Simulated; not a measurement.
# The band structure of AlGaN₂

AlGaN₂ (space group P4̄m2, No. 115); a = 3.115 Å and c = 4.384 Å. The bands below were computed with LDA (a plane-wave cutoff of 420 eV and 8 × 8 × 6 k-points). Dots are the computed points. Zero is the top of the valence band.

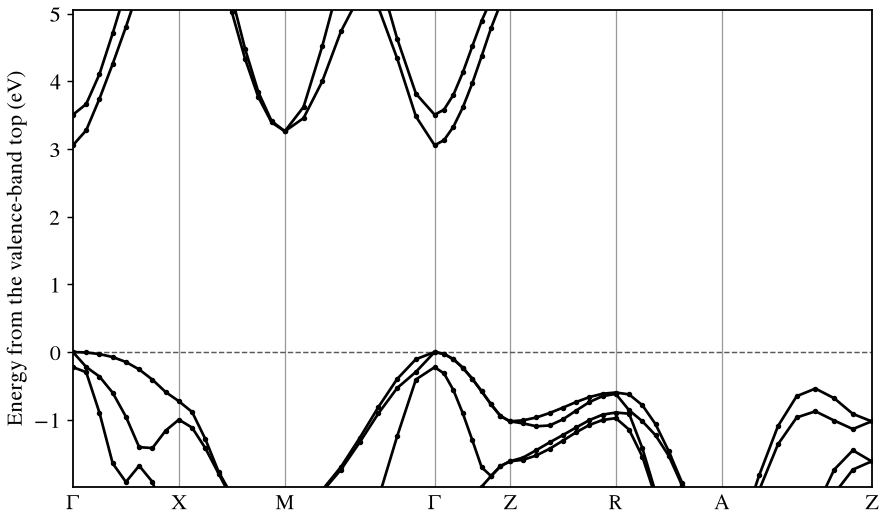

Both band edges lie at Γ on this path. The gap is 3.05 eV and direct on this path, to within 0.01 eV. LDA as a rule gives too small a gap, so the measured one is probably larger. Whether AlGaN₂ takes this structure at room conditions isn't tested here.

```
point  highest filled (eV)  lowest empty (eV)  difference (eV)
    Γ                 0.00               3.05             3.05
    X                −0.73               7.18             7.91
    M                −2.32               3.26             5.58
    Z                −1.02               5.31             6.33
    R                −0.60               5.32             5.92
    A                −3.34               6.17             9.51
```

Some of these levels lie outside the frame of the plot.

Run times and hardware (LDA, AlGaN2, 4 atoms, k-mesh 8×8×6, cutoff 420 eV), all on 2 threads of Arm Neoverse V2, shared host:

| run | dense mesh | wall time |
| --- | --- | --- |
| cell relaxation | – | 4.2 s |
| SCF, dense-mesh levels and bands, from a saved state | 18×18×14 | 14 s |
